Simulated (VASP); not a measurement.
# Electron bands of ZnSe

Stilleite (ZnSe), cubic, space group F4̄3m (No. 216); a = 5.735 Å. The plot shows bands computed with PBE and spin–orbit coupling in VASP (6 × 6 × 6 k-points). Zero is the top of the valence band.

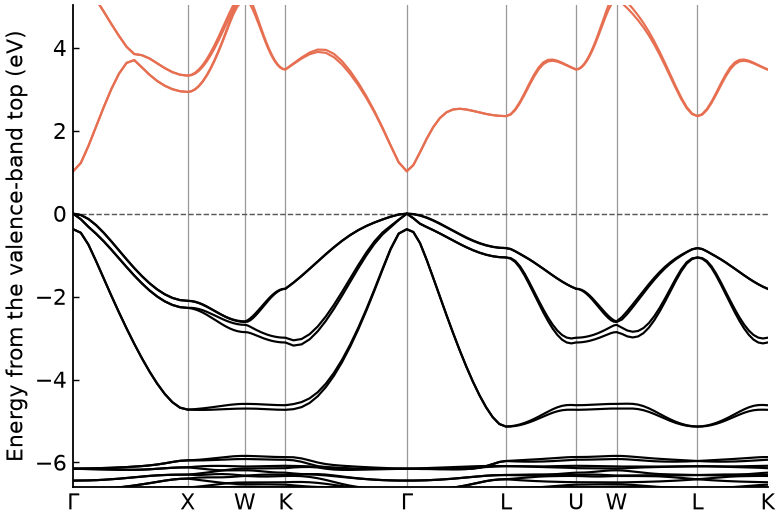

Both band edges lie at Γ on this path. The gap is 1.02 eV and direct on this path, to within 0.01 eV. PBE as a rule gives too small a gap, so the measured one is probably larger.

| point | highest filled (eV) | lowest empty (eV) | difference (eV) |
| --- | --- | --- | --- |
| Γ | 0.00 | 1.02 | 1.02 |
| X | −2.10 | 2.94 | 5.04 |
| W | −2.60 | 5.14 | 7.74 |
| K | −1.81 | 3.47 | 5.28 |
| L | −0.83 | 2.35 | 3.18 |
| U | −1.81 | 3.47 | 5.28 |

Some of these levels lie outside the frame of the plot.

Cost of the run (VASP, SCF and bands, PBE, spin-orbit, ZnSe, 2 atoms, k-mesh 6×6×6, cutoff 400 eV): 50 s of wall time on 2 MPI ranks of Intel Xeon 6975P-C (Granite Rapids), shared host.
